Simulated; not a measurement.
# Thermal expansion of SiC

Moissanite 3C (SiC, space group F4̄3m, No. 216); a = 4.402 Å. Computed with RPBE phonons in the quasi-harmonic approximation.

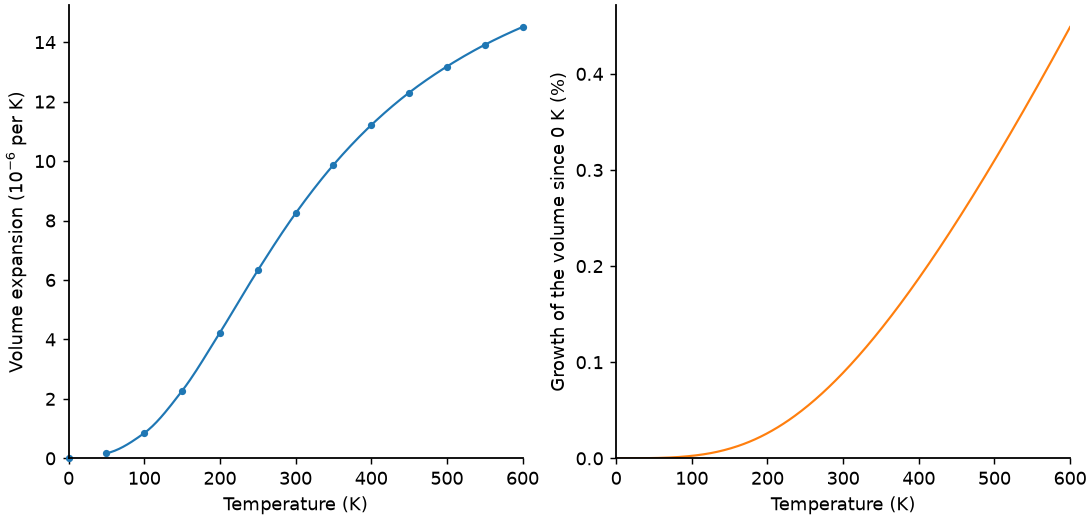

At 300 K the volume grows by 8.2 × 10⁻⁶ per kelvin, which is 2.7 × 10⁻⁶ for a length. From 0 to 600 K the volume grows by 0.45 % in all. The quasi-harmonic approximation behind this lets the phonons depend on the volume and on nothing else, which fails near melting.

Wall times in the study that this comes from, which may hold more runs than are used here (unnamed code, RPBE, SiC, 2 atoms), all on 4 threads of Arm Neoverse V2, shared host:

| run | k-mesh | cutoff | q-mesh | wall time |
| --- | --- | --- | --- | --- |
| SCF | 8×8×8 | 420 eV | – | 0.3 s |
| cell relaxation | 10×10×10 | 420 eV | – | 2.3 s |
| cell relaxation | 12×12×12 | 420 eV | – | 1 s |
| DFPT phonons and thermal expansion | 12×12×12 | 487.2 eV | 4×4×4 | 5.3 min |
